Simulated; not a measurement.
# Pt on the Cd site in Na₂CdCl₄: how the atoms around it move

Pt on the Cd site in Na₂CdCl₄, a crystal with space group Pbam: neutral, in a supercell of 42 atoms. The atoms were relaxed with PBEsol.

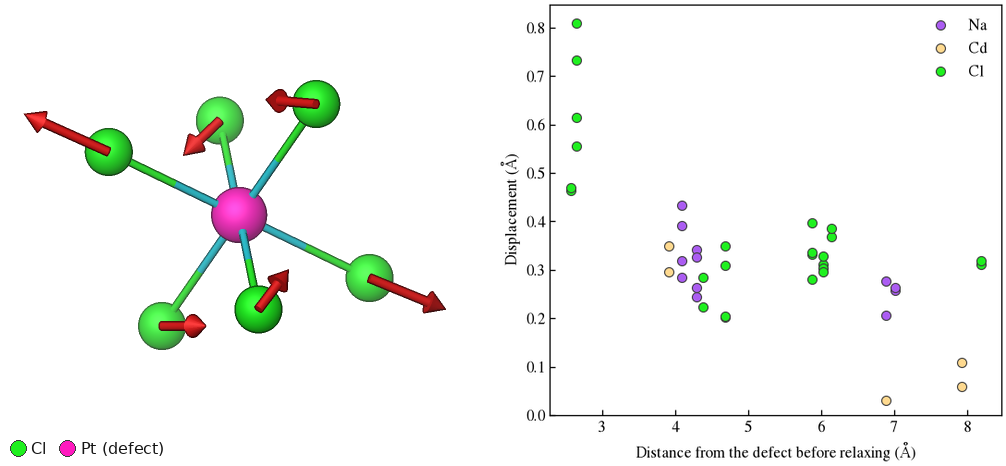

Left: the surroundings of the defect before relaxing, with arrows 2 times as long as the displacements. Right: how far each other atom moves.

The nearest neighbours of the Pt atom are six Cl. Some of them move toward it and others away: Cl from 2.57–2.65 Å to 2.29–3.43 Å. The largest displacement of another atom is 0.81 Å; beyond 3.5 Å, half the shortest distance between a defect and its periodic image, no atom moves by more than 0.44 Å.

Measured cost: 63 s on 4 threads of Arm Neoverse V2, shared host (relaxation of atoms, PBEsol, Na12Cd5PtCl24, 42 atoms, k-mesh 1×1×1, cutoff 420 eV).
